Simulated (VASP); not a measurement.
## BaFe2S3 with r2SCAN + rVV10: from relaxation to properties

Aim: relax BaFe2S3 with r2SCAN + rVV10, compute its properties on that cell and hold them against experiment. The steps: relaxing cell and atoms (r2SCAN + rVV10), second relaxation, density, ELF and potential (r2SCAN + rVV10), band structure (r2SCAN + rVV10), density of states (r2SCAN + rVV10) and zone-centre phonons (r2SCAN + rVV10). The start is a cell from a database of measured crystal structures.

Calculated with VASP 6.6.1; r2SCAN with rVV10, spin-polarised from a ferromagnetic start; plane waves and PAW (Ba_sv, Fe, S).

**Measured values to reproduce.**

“Pressure-induced Superconductivity in the Iron-based Ladder Material BaFe2S3” (2015, arxiv:1507.05864) reports for BaFe2S3, orthorhombic ladder structure, by neutron powder diffraction, Rietveld (crushed crystals, sample 1): lattice constant a (a (rung direction)) 8.787 ± 0.001 Å at 295 K; lattice constant b (b (interlayer direction)) 11.225 ± 0.001 Å at 295 K; lattice constant c (c (leg direction)) 5.288 ± 0.001 Å at 295 K; moment of Fe (ordered moment per Fe, stripe-type order) 1.2 ± 0.06 μB at 4 K.

## Step 1: Set-up

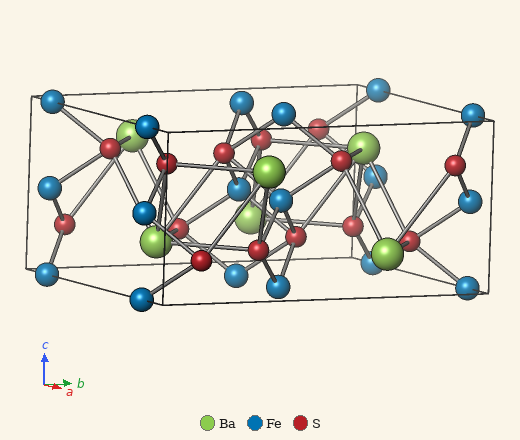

Start, viewed slightly off an axis; barium green, iron blue, sulfur red. This picture shows the conventional cell, with its axes. Some periodic images of atoms are drawn too.

As a file:

```cif
data_structure
_symmetry_space_group_name_H-M 'P 1'
_symmetry_Int_Tables_number 1
_cell_length_a 7.1242
_cell_length_b 7.1242
_cell_length_c 5.2860
_cell_angle_alpha 90.000
_cell_angle_beta 90.000
_cell_angle_gamma 103.884
_cell_volume 260.45
loop_
_atom_site_label
_atom_site_type_symbol
_atom_site_fract_x
_atom_site_fract_y
_atom_site_fract_z
_atom_site_occupancy
Ba1 Ba 0.31410 0.68590 0.25000 1
Ba2 Ba 0.68590 0.31410 0.75000 1
Fe3 Fe 0.84640 0.84640 0.00000 1
Fe4 Fe 0.15360 0.15360 0.50000 1
Fe5 Fe 0.15360 0.15360 0.00000 1
Fe6 Fe 0.84640 0.84640 0.50000 1
S7 S 0.83060 0.58420 0.25000 1
S8 S 0.16940 0.41580 0.75000 1
S9 S 0.58420 0.83060 0.75000 1
S10 S 0.41580 0.16940 0.25000 1
S11 S 0.88530 0.11470 0.25000 1
S12 S 0.11470 0.88530 0.75000 1
```

## Step 2: Relaxing cell and atoms (r2SCAN + rVV10)

Properties are meant for the cell that this level of theory prefers, so cell and atoms are relaxed first (ISIF = 3) until forces and stress are small; EDIFFG sets the threshold. r2SCAN adds the kinetic-energy density, costs more than a GGA and is run with LASPH. LUSE_VDW switches on a nonlocal correlation term for dispersion.

File INCAR:

```
SYSTEM = BaFe2S3
PREC = Accurate
ENCUT = 400
EDIFF = 1E-06
NELM = 100
ISMEAR = 0
SIGMA = 0.05
LREAL = .FALSE.
ALGO = Normal
METAGGA = R2SCAN
LUSE_VDW = .TRUE.
IVDW_NL = 2
BPARAM = 11.95
CPARAM = 0.0093
LASPH = .TRUE.
NBANDS = 69
ISPIN = 2
MAGMOM = 0 0 3 3 3 3 0 0 0 0 0 0
LMAXMIX = 4
LORBIT = 11
LWAVE = .FALSE.
LCHARG = .FALSE.
KPAR = 4
NCORE = 2
IBRION = 2
NSW = 60
ISIF = 3
EDIFFG = -0.01
```

File POSCAR:

```
BaFe2S3
1.0
    4.3917500000     -5.6095000000      0.0000000000
    4.3917500000      5.6095000000      0.0000000000
    0.0000000000      0.0000000000      5.2860000000
Ba Fe S
2 4 6
Direct
    0.3141000000      0.6859000000      0.2500000000
    0.6859000000      0.3141000000      0.7500000000
    0.8464000000      0.8464000000      0.0000000000
    0.1536000000      0.1536000000      0.5000000000
    0.1536000000      0.1536000000      0.0000000000
    0.8464000000      0.8464000000      0.5000000000
    0.8306000000      0.5842000000      0.2500000000
    0.1694000000      0.4158000000      0.7500000000
    0.5842000000      0.8306000000      0.7500000000
    0.4158000000      0.1694000000      0.2500000000
    0.8853000000      0.1147000000      0.2500000000
    0.1147000000      0.8853000000      0.7500000000
```

File KPOINTS:

```
Automatic mesh
0
Gamma
3 3 4
0 0 0
```

Potentials, in the order of the species: Ba_sv, Fe and S (PBE family, release 64).

The run is started by

```console
mpirun -np 8 vasp_std
```

What it wrote:

```text
[banner, memory and clock lines left out]
running    8 mpi-ranks, on    1 nodes
 distrk:  each k-point on    2 cores,    4 groups
 distr:  one band on    2 cores,    1 groups

 POSCAR found type information on POSCAR BaFeS
 POSCAR found :  3 types and      12 ions
|                                                                             |
|               ----> ADVICE to this user running VASP <----                  |
|                                                                             |
|     You have switched on vdW-DFT.                                           |
|     This routine was written and supplied by Jiri Klimes. We recommend      |
|     that you carefully read and cite the following publications:            |
|       J. Klimes, D.R. Bowler, A. Michelides                                 |
|          J. Phys.: Cond Matt. 22 022201 (2010)                              |
|       J. Klimes, D.R. Bowler, A. Michelides                                 |
|          Phys. Rev. B. 83, 195131 (2011)                                    |
|     and references therein.                                                 |
|                                                                             |

|                                                                             |
|               ----> ADVICE to this user running VASP <----                  |
|                                                                             |
|     You enforced a specific xc type in the INCAR file but a different       |
|     [... a line on the potential file left out ...]
|     I HOPE YOU KNOW WHAT YOU ARE DOING!                                     |
|                                                                             |

 LDA part: xc-table for (None), standard interpolation
 POSCAR, INCAR and KPOINTS ok, starting setup
 FFT: planning ... GRIDC
 FFT: planning ... GRID_SOFT
 FFT: planning ... GRID
 WAVECAR not read
 entering main loop
       N       E                     dE             d eps       ncg     rms          rms(c)
Total rVV10 correction in eV:      1.9491754    99.4996742
Total rVV10 correction in eV:      1.9491754    99.4996742
Total rVV10 correction in eV:      1.9491754    99.4996742
Total rVV10 correction in eV:      1.9491754    99.4996742
DAV:   1     0.637804033657E+03    0.63780E+03   -0.30063E+04  3312   0.102E+03
DAV:   2    -0.913531636029E+02   -0.72916E+03   -0.67802E+03  3367   0.289E+02
DAV:   3    -0.188784278604E+03   -0.97431E+02   -0.92841E+02  4384   0.121E+02
DAV:   4    -0.194789396690E+03   -0.60051E+01   -0.59207E+01  4848   0.308E+01
DAV:   5    -0.195079554796E+03   -0.29016E+00   -0.28965E+00  5184   0.566E+00    0.349E+01
Total rVV10 correction in eV:      1.9212174    99.4996712
Total rVV10 correction in eV:      1.9212174    99.4996712
Total rVV10 correction in eV:      1.9212174    99.4996712
Total rVV10 correction in eV:      1.9212174    99.4996712
DAV:   6    -0.194420648263E+03    0.65891E+00   -0.16791E+02  4875   0.116E+02    0.743E+01
Total rVV10 correction in eV:      1.9537507    99.4996704
Total rVV10 correction in eV:      1.9537507    99.4996704
Total rVV10 correction in eV:      1.9537507    99.4996704
Total rVV10 correction in eV:      1.9537507    99.4996704
DAV:   7    -0.167102593793E+03    0.27318E+02   -0.72454E+01  4261   0.951E+01    0.209E+01
Total rVV10 correction in eV:      1.9867473    99.4996707
Total rVV10 correction in eV:      1.9867473    99.4996707
Total rVV10 correction in eV:      1.9867473    99.4996707
Total rVV10 correction in eV:      1.9867473    99.4996707
DAV:   8    -0.169874159548E+03   -0.27716E+01   -0.13719E+01  4640   0.130E+01    0.118E+01
Total rVV10 correction in eV:      2.0459049    99.4996709
Total rVV10 correction in eV:      2.0459049    99.4996709
Total rVV10 correction in eV:      2.0459049    99.4996709
Total rVV10 correction in eV:      2.0459049    99.4996709
DAV:   9    -0.169549660760E+03    0.32450E+00   -0.18540E+00  4872   0.103E+01    0.642E+00
Total rVV10 correction in eV:      2.0608397    99.4996710
Total rVV10 correction in eV:      2.0608397    99.4996710
Total rVV10 correction in eV:      2.0608397    99.4996710
Total rVV10 correction in eV:      2.0608397    99.4996710
DAV:  10    -0.169720818125E+03   -0.17116E+00   -0.95812E-01  4944   0.677E+00    0.522E+00
Total rVV10 correction in eV:      2.0578734    99.4996708
Total rVV10 correction in eV:      2.0578734    99.4996708
Total rVV10 correction in eV:      2.0578734    99.4996708
Total rVV10 correction in eV:      2.0578734    99.4996708
DAV:  11    -0.169786806290E+03   -0.65988E-01   -0.14123E-01  4776   0.189E+00    0.317E+00
Total rVV10 correction in eV:      2.0551832    99.4996708
Total rVV10 correction in eV:      2.0551832    99.4996708
Total rVV10 correction in eV:      2.0551832    99.4996708
Total rVV10 correction in eV:      2.0551832    99.4996708
DAV:  12    -0.169818762819E+03   -0.31957E-01   -0.68559E-02  4896   0.180E+00    0.180E+00
Total rVV10 correction in eV:      2.0541405    99.4996707
Total rVV10 correction in eV:      2.0541405    99.4996707
Total rVV10 correction in eV:      2.0541405    99.4996707
Total rVV10 correction in eV:      2.0541405    99.4996707
DAV:  13    -0.169817622372E+03    0.11404E-02   -0.25702E-02  5104   0.137E+00    0.870E-01
Total rVV10 correction in eV:      2.0542723    99.4996707
Total rVV10 correction in eV:      2.0542723    99.4996707
Total rVV10 correction in eV:      2.0542723    99.4996707
Total rVV10 correction in eV:      2.0542723    99.4996707
DAV:  14    -0.169819488843E+03   -0.18665E-02   -0.13505E-02  5064   0.903E-01    0.326E-01
Total rVV10 correction in eV:      2.0565613    99.4996707
Total rVV10 correction in eV:      2.0565613    99.4996707
Total rVV10 correction in eV:      2.0565613    99.4996707
Total rVV10 correction in eV:      2.0565613    99.4996707
DAV:  15    -0.169820666402E+03   -0.11776E-02   -0.57129E-03  5168   0.576E-01    0.243E-01
Total rVV10 correction in eV:      2.0572560    99.4996707
Total rVV10 correction in eV:      2.0572560    99.4996707
Total rVV10 correction in eV:      2.0572560    99.4996707
Total rVV10 correction in eV:      2.0572560    99.4996707
DAV:  16    -0.169820943324E+03   -0.27692E-03   -0.15553E-03  4504   0.309E-01    0.134E-01
Total rVV10 correction in eV:      2.0575035    99.4996707
Total rVV10 correction in eV:      2.0575035    99.4996707
Total rVV10 correction in eV:      2.0575035    99.4996707
Total rVV10 correction in eV:      2.0575035    99.4996707
DAV:  17    -0.169821111320E+03   -0.16800E-03   -0.34340E-04  4915   0.813E-02    0.108E-01
Total rVV10 correction in eV:      2.0577242    99.4996707
[...]
Total rVV10 correction in eV:      2.1276139    99.4996715
Total rVV10 correction in eV:      2.1276139    99.4996715
Total rVV10 correction in eV:      2.1276139    99.4996715
DAV:   7    -0.169967332514E+03    0.57895E-03   -0.40229E-03  5331   0.470E-01    0.345E-01
Total rVV10 correction in eV:      2.1286347    99.4996715
Total rVV10 correction in eV:      2.1286347    99.4996715
Total rVV10 correction in eV:      2.1286347    99.4996715
Total rVV10 correction in eV:      2.1286347    99.4996715
DAV:   8    -0.169967260769E+03    0.71745E-04   -0.96102E-04  5363   0.232E-01    0.873E-02
Total rVV10 correction in eV:      2.1288985    99.4996715
Total rVV10 correction in eV:      2.1288985    99.4996715
Total rVV10 correction in eV:      2.1288985    99.4996715
Total rVV10 correction in eV:      2.1288985    99.4996715
DAV:   9    -0.169967242018E+03    0.18752E-04   -0.12333E-04  4939   0.569E-02    0.406E-02
Total rVV10 correction in eV:      2.1289401    99.4996715
Total rVV10 correction in eV:      2.1289401    99.4996715
Total rVV10 correction in eV:      2.1289401    99.4996715
Total rVV10 correction in eV:      2.1289401    99.4996715
DAV:  10    -0.169967244069E+03   -0.20507E-05   -0.20129E-05  4571   0.257E-02    0.224E-02
Total rVV10 correction in eV:      2.1289723    99.4996715
Total rVV10 correction in eV:      2.1289723    99.4996715
Total rVV10 correction in eV:      2.1289723    99.4996715
Total rVV10 correction in eV:      2.1289723    99.4996715
DAV:  11    -0.169967243494E+03    0.57483E-06   -0.10261E-05  4891   0.234E-02    0.770E-03
Total rVV10 correction in eV:      2.1289793    99.4996715
Total rVV10 correction in eV:      2.1289793    99.4996715
Total rVV10 correction in eV:      2.1289793    99.4996715
Total rVV10 correction in eV:      2.1289793    99.4996715
DAV:  12    -0.169967242293E+03    0.12003E-05   -0.12702E-06  2130   0.522E-03    0.592E-03
Total rVV10 correction in eV:      2.1289724    99.4996715
Total rVV10 correction in eV:      2.1289724    99.4996715
Total rVV10 correction in eV:      2.1289724    99.4996715
Total rVV10 correction in eV:      2.1289724    99.4996715
DAV:  13    -0.169967242459E+03   -0.16604E-06   -0.24142E-07  1946   0.431E-03
Total rVV10 correction in eV:      2.1289730    99.4996715
Total rVV10 correction in eV:      2.1289730    99.4996715
Total rVV10 correction in eV:      2.1289730    99.4996715
Total rVV10 correction in eV:      2.1289730    99.4996715
Total rVV10 correction in eV:      2.1289715    99.4996715
Total rVV10 correction in eV:      2.1289715    99.4996715
Total rVV10 correction in eV:      2.1289715    99.4996715
Total rVV10 correction in eV:      2.1289715    99.4996715
   2 F= -.16996724E+03 E0= -.16996497E+03  d E =-.145771E+00  mag=    15.9706
[... from here on, the cycles between the ionic steps are left out ...]
   3 F= -.16999523E+03 E0= -.16999326E+03  d E =-.173759E+00  mag=    15.9456
   4 F= -.17002938E+03 E0= -.17002739E+03  d E =-.341522E-01  mag=    15.9446
   5 F= -.17004515E+03 E0= -.17004196E+03  d E =-.499229E-01  mag=    15.9432
   6 F= -.17007945E+03 E0= -.17007501E+03  d E =-.342943E-01  mag=    15.8782
   7 F= -.17014430E+03 E0= -.17014202E+03  d E =-.991508E-01  mag=    15.0972
   8 F= -.17016329E+03 E0= -.17016173E+03  d E =-.189885E-01  mag=    15.0548
   9 F= -.17016358E+03 E0= -.17016201E+03  d E =-.192770E-01  mag=    15.0539
  10 F= -.17016803E+03 E0= -.17016645E+03  d E =-.444793E-02  mag=    15.0542
  11 F= -.17017207E+03 E0= -.17017048E+03  d E =-.849060E-02  mag=    15.0545
  12 F= -.17017227E+03 E0= -.17017067E+03  d E =-.868947E-02  mag=    15.0545
  13 F= -.17017411E+03 E0= -.17017249E+03  d E =-.183561E-02  mag=    15.0549
  14 F= -.17017466E+03 E0= -.17017303E+03  d E =-.238709E-02  mag=    15.0554
  15 F= -.17017617E+03 E0= -.17017454E+03  d E =-.150893E-02  mag=    15.0541
  16 F= -.17017712E+03 E0= -.17017548E+03  d E =-.246237E-02  mag=    15.0520
  17 F= -.17017903E+03 E0= -.17017740E+03  d E =-.190919E-02  mag=    15.0524
  18 F= -.17018099E+03 E0= -.17017937E+03  d E =-.386608E-02  mag=    15.0530
  19 F= -.17018117E+03 E0= -.17017956E+03  d E =-.404965E-02  mag=    15.0533
  20 F= -.17018193E+03 E0= -.17018031E+03  d E =-.756423E-03  mag=    15.0507
  21 F= -.17018208E+03 E0= -.17018046E+03  d E =-.915634E-03  mag=    15.0485
  22 F= -.17018228E+03 E0= -.17018065E+03  d E =-.193178E-03  mag=    15.0479
  23 F= -.17018228E+03 E0= -.17018065E+03  d E =-.192930E-03  mag=    15.0479
 curvature:  -1.13 expect dE=-0.267E-03 dE for cont linesearch -0.888E-08
 trial: gam= 0.81684 g(F)=  0.119E-03 g(S)=  0.119E-03 ort =-0.214E-05 (trialstep = 0.119E+01)
 search vector abs. value=  0.621E-03
 bond charge predicted
       N       E                     dE             d eps       ncg     rms          rms(c)
Total rVV10 correction in eV:      2.0665846    99.4996720
Total rVV10 correction in eV:      2.0665846    99.4996720
Total rVV10 correction in eV:      2.0665846    99.4996720
Total rVV10 correction in eV:      2.0665846    99.4996720
DAV:   1    -0.170182183929E+03    0.94056E-04   -0.47915E-02  3317   0.906E-01    0.182E-01
Total rVV10 correction in eV:      2.0660318    99.4996719
Total rVV10 correction in eV:      2.0660318    99.4996719
Total rVV10 correction in eV:      2.0660318    99.4996719
Total rVV10 correction in eV:      2.0660318    99.4996719
DAV:   2    -0.170182460097E+03   -0.27617E-03   -0.46349E-03  4752   0.506E-01    0.179E-01
Total rVV10 correction in eV:      2.0659845    99.4996719
Total rVV10 correction in eV:      2.0659845    99.4996719
Total rVV10 correction in eV:      2.0659845    99.4996719
Total rVV10 correction in eV:      2.0659845    99.4996719
DAV:   3    -0.170182452462E+03    0.76351E-05   -0.36346E-04  4880   0.219E-01    0.716E-02
Total rVV10 correction in eV:      2.0658293    99.4996719
Total rVV10 correction in eV:      2.0658293    99.4996719
Total rVV10 correction in eV:      2.0658293    99.4996719
Total rVV10 correction in eV:      2.0658293    99.4996719
DAV:   4    -0.170182445890E+03    0.65726E-05   -0.90437E-05  4936   0.445E-02    0.360E-02
Total rVV10 correction in eV:      2.0657288    99.4996719
Total rVV10 correction in eV:      2.0657288    99.4996719
Total rVV10 correction in eV:      2.0657288    99.4996719
Total rVV10 correction in eV:      2.0657288    99.4996719
DAV:   5    -0.170182446877E+03   -0.98697E-06   -0.30325E-05  4857   0.551E-02    0.203E-02
Total rVV10 correction in eV:      2.0657090    99.4996719
Total rVV10 correction in eV:      2.0657090    99.4996719
Total rVV10 correction in eV:      2.0657090    99.4996719
Total rVV10 correction in eV:      2.0657090    99.4996719
DAV:   6    -0.170182448528E+03   -0.16510E-05   -0.78933E-06  4824   0.254E-02    0.926E-03
Total rVV10 correction in eV:      2.0656991    99.4996719
Total rVV10 correction in eV:      2.0656991    99.4996719
Total rVV10 correction in eV:      2.0656991    99.4996719
Total rVV10 correction in eV:      2.0656991    99.4996719
DAV:   7    -0.170182450225E+03   -0.16975E-05   -0.14768E-06  2228   0.617E-03    0.507E-03
Total rVV10 correction in eV:      2.0656956    99.4996719
Total rVV10 correction in eV:      2.0656956    99.4996719
Total rVV10 correction in eV:      2.0656956    99.4996719
Total rVV10 correction in eV:      2.0656956    99.4996719
DAV:   8    -0.170182450490E+03   -0.26428E-06   -0.47389E-07  1851   0.734E-03
Total rVV10 correction in eV:      2.0656994    99.4996719
Total rVV10 correction in eV:      2.0656994    99.4996719
Total rVV10 correction in eV:      2.0656994    99.4996719
Total rVV10 correction in eV:      2.0656994    99.4996719
Total rVV10 correction in eV:      2.0656955    99.4996719
Total rVV10 correction in eV:      2.0656955    99.4996719
Total rVV10 correction in eV:      2.0656955    99.4996719
Total rVV10 correction in eV:      2.0656955    99.4996719
  24 F= -.17018245E+03 E0= -.17018080E+03  d E =-.172566E-03  mag=    15.0454
 trial-energy change:   -0.000173  1 .order   -0.000168   -0.000279   -0.000057
 step:   1.4478(harm=  1.4880)  dis= 0.00380  next Energy=  -170.182457 (dE=-0.179E-03)
 reached required accuracy - stopping structural energy minimisation
```

Elapsed: 27 min, on 8 MPI ranks of Intel Xeon 6975P-C (Granite Rapids), shared host; peak memory 4 GiB.

The logs omit lines about the potential files and the build; timing stands in the text.

[end of part 1 of 7]

[Lines on the potential files, build, host, timing and source positions are cut from VASP's logs without a mark.]

[Logs are printed without paths, hosts, clocks, repeated set-up lines and the standing remarks that a program may print on its own settings, such as how far it seeks lower states.]

[Hosts, paths, dates, database ids (printed as entryN), source tags and the programs' standing remarks are cut or masked in the printed files.]

[A measured line is paired with the nearest computed mode of its activity, which favours agreement.]

[In band tables of VASP the shares of atoms and orbitals are scaled to a sum of 1 inside the atoms' spheres.]
